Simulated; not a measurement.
**Geometry relaxation, with input and output: GdNiPb (part 1 of 4)**

- system: GdNiPb (Pm, 12 atoms in the cell)
- method: DFT r2SCAN, scalar-relativistic, plane waves, PAW, spin-polarised

The structure derives from a Materials Project entry. Figures and captions count atoms from 1; the log counts them from 0 in places.

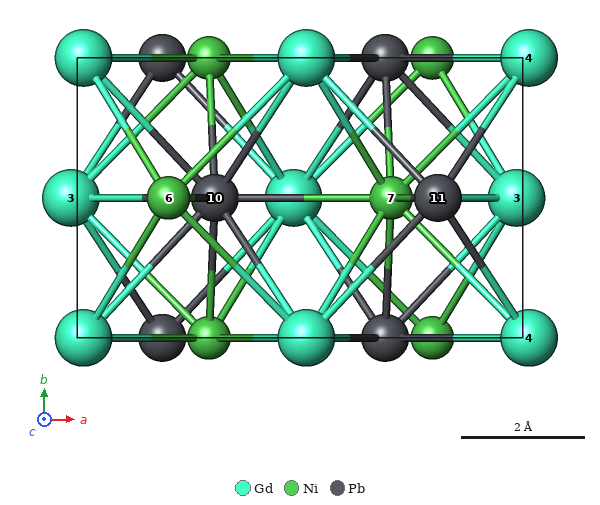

**Figure 1.** The input geometry (ball-and-stick view of the cell of the calculation, along the c axis; atoms are numbered from 1 in the order of the input). An atom can appear more than once, as a periodic image.

Input file:
```yaml
crystal:
  lattice:
    - [7.30300475, 0.0, 0.0]
    - [0.0, 4.58817485, 0.0]
    - [-0.00606023, 0.0, 7.79295858]
  atoms:
    - { symbol: Gd, position: [0.51400444, 0.0, 0.79657072], spin: 7.81 }
    - { symbol: Gd, position: [0.4854708, 0.5, 0.20376877], spin: 7.81 }
    - { symbol: Gd, position: [0.98564043, 0.5, 0.29642617], spin: 7.81 }
    - { symbol: Gd, position: [0.01392679, 0.0, 0.70366232], spin: 7.81 }
    - { symbol: Ni, position: [0.79681209, 0.0, 0.08189027], spin: -0.12 }
    - { symbol: Ni, position: [0.20471442, 0.5, 0.91836231], spin: -0.12 }
    - { symbol: Ni, position: [0.70428325, 0.5, 0.58144989], spin: -0.12 }
    - { symbol: Ni, position: [0.29556332, 0.0, 0.41816849], spin: -0.12 }
    - { symbol: Pb, position: [0.69080786, 0.0, 0.41160352] }
    - { symbol: Pb, position: [0.30879967, 0.5, 0.58844429] }
    - { symbol: Pb, position: [0.80919555, 0.5, 0.91143046] }
    - { symbol: Pb, position: [0.19077938, 0.0, 0.08822279] }
basis:
  ecutwfc: 500
kpoints:
  mp_grid: { grid: [4, 8, 4] }
hamiltonian:
  xc: r2scan
scf:
  occupations: { method: gaussian, width: 0.05 }
  lower_state_search: "off"
output:
  forces: true
  stress: true
  eigenvalues: true
  populations: true
  hubbard: { sites: [{ species: Gd, l: f }] }
magnetization:
  spin_polarized: true
relax:
  adjacent_minimum: "off"
  f_tol: 0.005
  max_steps: 80
  cell: { stress_tol: 0.05 }
```

Run as:
```bash
dft run input.yaml --threads 8 --pin off --max-ram 14336MiB --backend cpu --events-out ev --progress --plain --runs-dir out
```

What the program printed:
```
Gd: projections on atomic orbitals take those of the free atom [Kr 4d10] 4f7 5s2 5p6 5d1 6s2, of charge +0.00 (hamiltonian.pseudopotentials.projection_atoms); the dataset's partial waves leave at most 2.5e-4 of an orbital's norm unspanned inside its sphere
Engine: dft, aarch64-unknown-linux-gnu
Pseudopotentials: kind: paw
Pseudopotential: Gd, paw, valence charge 18, recommended cutoff 500 eV (meta_gga), Gd.paw
Pseudopotential: Ni, paw, valence charge 18, recommended cutoff 500 eV (meta_gga), Ni.paw
Pseudopotential: Pb, paw, valence charge 14, recommended cutoff 500 eV (meta_gga), Pb.paw
Functional definition: r2SCAN
  parameter k0 = 0.174
  parameter k1 = 0.065
  parameter a1 = 4.9479
  exchange = r2scan_x(k0 = k0, k1 = k1, a1 = a1)
  correlation = r2scan_c
Crystal: 12 atoms, lattice volume = 261.122 Å³
Basis set: ecut = 500 eV, 6665 PW (Γ), exchange–correlation on 216×144×240 points (64 copies of the dense FFT grid, shifted against one another)
Bands: 140, of which v1, the nominal top of the filled ones, is band 100 counted from 1 (99 counted from 0)
Symmetry: 2 space group operations
Space group: Pm (ITA 6), of the structure as read, at distance tolerance 6.4e-5 Å
Magnetic group: BNS 6.18 (UNI 25), of the structure as read, at distance tolerance 6.4e-5 Å
k-points: 50 of 128 (time reversal used)
Non-local potential: Gd, projectors of the file, l = 0: 3, l = 1: 2, l = 2: 2, l = 3: 3
Non-local potential: Ni, projectors of the file, l = 0: 3, l = 1: 2, l = 2: 3, l = 3: 1
Non-local potential: Pb, projectors of the file, l = 0: 2, l = 1: 2, l = 2: 2, l = 3: 2
PAW form: soft (Blöchl's): semilocal exchange-correlation on the pseudo side does not see the compensation charge
PAW frozen core: Gd, regenerated for the run's functional (the file was generated under x = pbe(κ = 0.804, μ = 0.2195149727645171), c = pbe(β = 0.06672455060314922))
PAW frozen core: Ni, regenerated for the run's functional (the file was generated under x = pbe(κ = 0.804, μ = 0.2195149727645171), c = pbe(β = 0.06672455060314922))
PAW frozen core: Pb, regenerated for the run's functional (the file was generated under x = pbe(κ = 0.804, μ = 0.2195149727645171), c = pbe(β = 0.06672455060314922))
PAW one-centre angular grid: Gd, 2702 points (default); XC on 224 Gauss nodes
PAW one-centre angular grid: Ni, 590 points (default); XC on 160 Gauss nodes
PAW one-centre angular grid: Pb, 590 points (default); XC on 160 Gauss nodes
Initial density: superposition of atomic densities (chi_scale 0.1, normalization cell, long waves kept (reshape's long-wave potential 0.00 eV rms))
Starting moments: Σ|m| = 31.72 μB on 8 of 12 sites
Initial wavefunctions: pseudopotential atomic-orbital guess
Functional: x = r2scan, c = r2scan; τ floored in thin density (d = 2e-4 eV/Å³)
SCF iter   1: F=-108391.742203 eV  HF=-108443.884417 eV  |F-HF|=5.21e1  |Δ(HF+E_count)|=         —  Δρ=1.77e-1 (↑1.77e-1 ↓1.28e-1)  dr2=7.25e1  dr2_τ=2.29e0  dr2_m=4.25e1  M=28.292 μB ∫|m|=28.785 μB  β_m=0.30  ethr=3.10e-3  ⟨swp⟩=5.2  Hψ=50999  notcnv=0  defer=615
preconditioner: auto → Kerker (q_TF=auto, 2.610 Å⁻¹)  [metal: Δε(μ)=0.003 eV  Ē_g=11.443 eV  σ=0.050 eV  W_gap=0.03  n_scr=74 (ndim 8)  ℏωp=29.1 eV  f_vac=0.000  D(μ)=60.55/eV (n_scr^D=1186)]
spin=Collinear: Kerker preconditioning applied to the charge; magnetization (m = ρ↑ − ρ↓) channel mixes plain (no charge-response kernel on spin).
SCF iter   2: F=-108444.283892 eV  HF=-108444.103459 eV  |F-HF|=1.80e-1  |Δ(HF+E_count)|=   2.19e-1  Δρ=1.58e-1 (↑1.11e-1 ↓1.58e-1)  dr2=1.08e1  dr2_τ=4.07e-1  dr2_m=4.20e1  M=30.624 μB ∫|m|=31.915 μB  β_m=1.00  ethr=3.10e-3  ⟨swp⟩=4.1  Hψ=30634  notcnv=0  defer=2415  κ⁻¹=1.0e0(r=1)
SCF iter   3: F=-108448.667390 eV  HF=-108431.608427 eV  |F-HF|=1.71e1  |Δ(HF+E_count)|=    1.25e1  Δρ=3.09e-2 (↑2.12e-2 ↓3.09e-2)  dr2=7.83e0  dr2_τ=1.48e-1  dr2_m=5.35e-1  M=29.205 μB ∫|m|=30.350 μB  β_m=0.30  ethr=3.10e-3  ⟨swp⟩=3.0  Hψ=28828  notcnv=0  defer=1962  κ⁻¹=2.3e-2(r=2)
SCF iter   4: F=-108451.158808 eV  HF=-108443.186917 eV  |F-HF|=7.97e0  |Δ(HF+E_count)|=    1.16e1  Δρ=2.08e-2 (↑1.98e-2 ↓2.08e-2)  dr2=3.41e0  dr2_τ=2.07e-2  dr2_m=1.46e-1  M=28.828 μB ∫|m|=30.105 μB  β_m=0.30  ethr=3.10e-3  ⟨swp⟩=2.3  Hψ=25159  notcnv=0  defer=1995  κ⁻¹=1.9e-2(r=3)
SCF iter   5: F=-108454.143105 eV  HF=-108449.264972 eV  |F-HF|=4.88e0  |Δ(HF+E_count)|=    6.08e0  Δρ=1.53e-2 (↑1.53e-2 ↓1.45e-2)  dr2=6.76e-1  dr2_τ=1.16e-2  dr2_m=2.94e-1  M=28.897 μB ∫|m|=30.236 μB  β_m=1.00  ethr=1.71e-3  ⟨swp⟩=2.5  Hψ=26815  notcnv=0  defer=2019  κ⁻¹=6.1e-4(r=4)
SCF iter   6: F=-108454.686801 eV  HF=-108451.388386 eV  |F-HF|=3.30e0  |Δ(HF+E_count)|=    2.12e0  Δρ=7.74e-3 (↑4.92e-3 ↓7.74e-3)  dr2=2.37e-1  dr2_τ=2.51e-3  dr2_m=2.93e-2  M=28.808 μB ∫|m|=30.080 μB  β_m=0.30  ethr=3.38e-4  ⟨swp⟩=3.9  Hψ=26691  notcnv=0  defer=2017  κ⁻¹=1.9e-4(r=5)
SCF iter   7: F=-108454.646890 eV  HF=-108453.190870 eV  |F-HF|=1.46e0  |Δ(HF+E_count)|=    1.80e0  Δρ=4.93e-3 (↑2.56e-3 ↓4.93e-3)  dr2=1.40e-1  dr2_τ=2.18e-3  dr2_m=9.66e-3  M=28.819 μB ∫|m|=30.084 μB  β_m=0.30  ethr=1.18e-4  ⟨swp⟩=3.1  Hψ=27350  notcnv=0  defer=2032  κ⁻¹=1.3e-4(r=6)
SCF iter   8: F=-108454.794309 eV  HF=-108454.040256 eV  |F-HF|=7.54e-1  |Δ(HF+E_count)|=   8.49e-1  Δρ=3.30e-3 (↑2.28e-3 ↓3.30e-3)  dr2=8.12e-2  dr2_τ=1.22e-3  dr2_m=3.92e-3  M=28.813 μB ∫|m|=30.060 μB  β_m=1.20  ethr=6.99e-5  ⟨swp⟩=2.2  Hψ=23139  notcnv=0  defer=2012
Mixer restart at iter 8: flushing history
spin-set hold released at iteration 8 (site moments contracting): the magnetisation degrees of freedom join the quasi-Newton model from the next iteration; the mixer history was flushed
SCF iter   9: F=-108454.924941 eV  HF=-108454.434171 eV  |F-HF|=4.91e-1  |Δ(HF+E_count)|=   3.94e-1  Δρ=1.70e-3 (↑1.70e-3 ↓1.54e-3)  dr2=2.80e-2  dr2_τ=5.67e-4  dr2_m=3.00e-4  M=28.786 μB ∫|m|=30.004 μB  β_m=1.20  ethr=4.06e-5  ⟨swp⟩=2.5  Hψ=21732  notcnv=0  defer=2012  κ⁻¹=1.0e0(r=1)
SCF iter  10: F=-108454.953029 eV  HF=-108454.676976 eV  |F-HF|=2.76e-1  |Δ(HF+E_count)|=   2.43e-1  Δρ=1.46e-3 (↑1.46e-3 ↓1.11e-3)  dr2=1.55e-2  dr2_τ=3.35e-4  dr2_m=2.52e-4  M=28.786 μB ∫|m|=29.966 μB  β_m=1.20  ethr=1.40e-5  ⟨swp⟩=2.0  Hψ=24880  notcnv=0  defer=2010  κ⁻¹=1.9e-1(r=2)
SCF iter  11: F=-108454.974986 eV  HF=-108454.873292 eV  |F-HF|=1.02e-1  |Δ(HF+E_count)|=   1.96e-1  Δρ=7.65e-4 (↑6.46e-4 ↓7.65e-4)  dr2=4.45e-3  dr2_τ=1.67e-4  dr2_m=1.20e-4  M=28.783 μB ∫|m|=29.946 μB  β_m=1.20  ethr=7.74e-6  ⟨swp⟩=2.0  Hψ=22894  notcnv=0  defer=2012  κ⁻¹=1.8e-2(r=3)
SCF iter  12: F=-108454.978964 eV  HF=-108454.941123 eV  |F-HF|=3.78e-2  |Δ(HF+E_count)|=   6.78e-2  Δρ=6.55e-4 (↑6.23e-4 ↓6.55e-4)  dr2=3.86e-3  dr2_τ=7.20e-5  dr2_m=6.13e-5  M=28.787 μB ∫|m|=29.944 μB  β_m=1.20  ethr=2.23e-6  ⟨swp⟩=2.0  Hψ=22553  notcnv=0  defer=2012  κ⁻¹=5.5e-3(r=4)
SCF iter  13: F=-108454.981312 eV  HF=-108454.980128 eV  |F-HF|=1.18e-3  |Δ(HF+E_count)|=   3.90e-2  Δρ=5.25e-4 (↑5.25e-4 ↓4.34e-4)  dr2=2.54e-3  dr2_τ=1.20e-5  dr2_m=8.78e-6  M=28.798 μB ∫|m|=29.941 μB  β_m=1.20  ethr=1.93e-6  ⟨swp⟩=2.0  Hψ=22766  notcnv=0  defer=2012  κ⁻¹=2.7e-3(r=5)
SCF iter  14: F=-108454.981680 eV  HF=-108454.968049 eV  |F-HF|=1.36e-2  |Δ(HF+E_count)|=   1.21e-2  Δρ=2.81e-4 (↑2.81e-4 ↓2.56e-4)  dr2=8.31e-4  dr2_τ=1.67e-5  dr2_m=1.52e-5  M=28.801 μB ∫|m|=29.944 μB  β_m=1.20  ethr=1.27e-6  ⟨swp⟩=2.0  Hψ=22452  notcnv=0  defer=2012  κ⁻¹=2.7e-4(r=6)
SCF iter  15: F=-108454.983194 eV  HF=-108454.980447 eV  |F-HF|=2.75e-3  |Δ(HF+E_count)|=   1.24e-2  Δρ=1.22e-4 (↑1.22e-4 ↓1.06e-4)  dr2=1.03e-4  dr2_τ=3.58e-6  dr2_m=2.84e-6  M=28.801 μB ∫|m|=29.948 μB  β_m=1.20  ethr=4.15e-7  ⟨swp⟩=2.0  Hψ=22404  notcnv=0  defer=2012  κ⁻¹=2.7e-4(r=7)
SCF iter  16: F=-108454.983341 eV  HF=-108454.983230 eV  |F-HF|=1.12e-4  |Δ(HF+E_count)|=   2.78e-3  Δρ=1.59e-4 (↑1.59e-4 ↓1.47e-4)  dr2=1.93e-4  dr2_τ=6.45e-7  dr2_m=4.69e-7  M=28.800 μB ∫|m|=29.950 μB  β_m=1.20  ethr=5.13e-8  ⟨swp⟩=2.0  Hψ=21628  notcnv=0  defer=2012  κ⁻¹=4.5e-5(r=8)
SCF iter  17: F=-108454.983338 eV  HF=-108454.983482 eV  |F-HF|=1.45e-4  |Δ(HF+E_count)|=   2.53e-4  Δρ=1.49e-4 (↑1.49e-4 ↓1.40e-4)  dr2=1.95e-4  dr2_τ=2.65e-7  dr2_m=1.13e-7  M=28.799 μB ∫|m|=29.948 μB  β_m=1.20  ethr=5.13e-8  ⟨swp⟩=2.0  Hψ=20783  notcnv=0  defer=2012  κ⁻¹=4.2e-5(r=8)
SCF iter  18: F=-108454.983454 eV  HF=-108454.983435 eV  |F-HF|=1.96e-5  |Δ(HF+E_count)|=   4.78e-5  Δρ=3.27e-5 (↑3.13e-5 ↓3.27e-5)  dr2=7.06e-6  dr2_τ=6.39e-8  dr2_m=1.05e-7  M=28.799 μB ∫|m|=29.944 μB  β_m=1.20  ethr=5.13e-8  ⟨swp⟩=2.0  Hψ=20787  notcnv=0  defer=2012  κ⁻¹=5.5e-5(r=8)
SCF iter  19: F=-108454.983585 eV  HF=-108454.983576 eV  |F-HF|=9.75e-6  |Δ(HF+E_count)|=   1.41e-4  Δρ=2.28e-5 (↑2.28e-5 ↓2.02e-5)  dr2=2.77e-6  dr2_τ=1.15e-8  dr2_m=1.20e-8  M=28.799 μB ∫|m|=29.944 μB  β_m=1.20  ethr=3.53e-9  ⟨swp⟩=2.0  Hψ=21295  notcnv=0  defer=2012  κ⁻¹=1.1e-4(r=8)
SCF iter  20: F=-108454.983585 eV  HF=-108454.983565 eV  |F-HF|=1.92e-5  |Δ(HF+E_count)|=   1.02e-5  Δρ=2.79e-5 (↑2.79e-5 ↓2.30e-5)  dr2=3.90e-6  dr2_τ=1.78e-8  dr2_m=3.50e-8  M=28.799 μB ∫|m|=29.944 μB  β_m=1.20  ethr=1.39e-9  ⟨swp⟩=2.0  Hψ=20386  notcnv=0  defer=2012  κ⁻¹=7.1e-5(r=8)
SCF iter  21: F=-108454.983586 eV  HF=-108454.983566 eV  |F-HF|=2.01e-5  |Δ(HF+E_count)|=   4.93e-7  Δρ=8.05e-6 (↑8.05e-6 ↓6.07e-6)  dr2=3.28e-7  dr2_τ=3.32e-8  dr2_m=2.51e-8  M=28.799 μB ∫|m|=29.945 μB  β_m=1.20  ethr=1.39e-9  ⟨swp⟩=2.0  Hψ=21259  notcnv=0  defer=2012  κ⁻¹=6.4e-5(r=8)
SCF iter  22: F=-108454.983587 eV  HF=-108454.983580 eV  |F-HF|=6.59e-6  |Δ(HF+E_count)|=   1.47e-5  Δρ=4.09e-6 (↑4.09e-6 ↓3.41e-6)  dr2=8.20e-8  dr2_τ=1.13e-8  dr2_m=1.06e-8  M=28.799 μB ∫|m|=29.944 μB  β_m=1.20  ethr=5.00e-11  ⟨swp⟩=11.1  Hψ=80222  notcnv=0  κ⁻¹=4.1e-5(r=8)
SCF iter  23: F=-108454.983587 eV  HF=-108454.983585 eV  |F-HF|=2.19e-6  |Δ(HF+E_count)|=   4.81e-6  Δρ=3.50e-6 (↑3.50e-6 ↓2.65e-6)  dr2=7.24e-8  dr2_τ=4.18e-9  dr2_m=3.12e-9  M=28.799 μB ∫|m|=29.944 μB  β_m=1.20  ethr=4.10e-11  ⟨swp⟩=4.5  Hψ=45655  notcnv=0  κ⁻¹=4.9e-5(r=8)
SCF iter  24: F=-108454.983588 eV  HF=-108454.983588 eV  |F-HF|=9.73e-8  |Δ(HF+E_count)|=   2.31e-6  Δρ=1.79e-6 (↑1.79e-6 ↓1.53e-6)  dr2=2.83e-8  dr2_τ=2.82e-10  dr2_m=4.27e-10  M=28.799 μB ∫|m|=29.944 μB  β_m=1.20  ethr=3.62e-11  ⟨swp⟩=4.5  Hψ=48415  notcnv=0  κ⁻¹=3.2e-5(r=8)
SCF iter  25: F=-108454.983588 eV  HF=-108454.983588 eV  |F-HF|=2.51e-8  |Δ(HF+E_count)|=   1.30e-7  Δρ=9.76e-7 (↑9.76e-7 ↓9.32e-7)  dr2=1.40e-8  dr2_τ=4.04e-11  dr2_m=6.82e-11  M=28.799 μB ∫|m|=29.944 μB  ethr=1.41e-11  ⟨swp⟩=3.3  Hψ=35746  notcnv=0
SCF 1 converged in 25 iterations: F = -108454.983588 eV  dr2 = 1.40e-8
  greatest PAW one-centre occupation: 1.001 electrons in one spin orbital (limit 2), on the Ni atom at site 7 (counted from 0), in its partial waves of l = 1
relax step   1: F+E_penalty+E_count = -108454.98358764 eV  Δ(F+E_penalty+E_count) = +0.000e0 eV  max|allowed force component| = 3.573e-2 eV/Å  Δτ_max = 0.0000 Å  P = -1.036 GPa  Ω = 261.122 Å³  (25 SCF iters, dr2 threshold 1.00e-7 eV, accepted)
Crystal: 12 atoms, lattice volume = 255.157 Å³
Basis set: ecut = 500 eV, 6475 PW (Γ), exchange–correlation on 216×144×240 points (64 copies of the dense FFT grid, shifted against one another)
Initial density: handed on by an earlier stage of this run
Starting moments: Σ|m| = 31.72 μB on 8 of 12 sites; this step starts from the density that it was given
Initial wavefunctions: those handed on with the density
iter 1 solved again at ethr=8.63e-6 eV; its pass at ethr=3.10e-3 eV (dr2=1.73e-2 eV) is discarded
```

The r2SCAN cell relaxation behind this (12 atoms in its input) took 20 min (wall time) on 8 threads of Arm Neoverse V1, with a peak memory of 4.6 GiB. The host was shared, so the time is rough. The program was a development build.
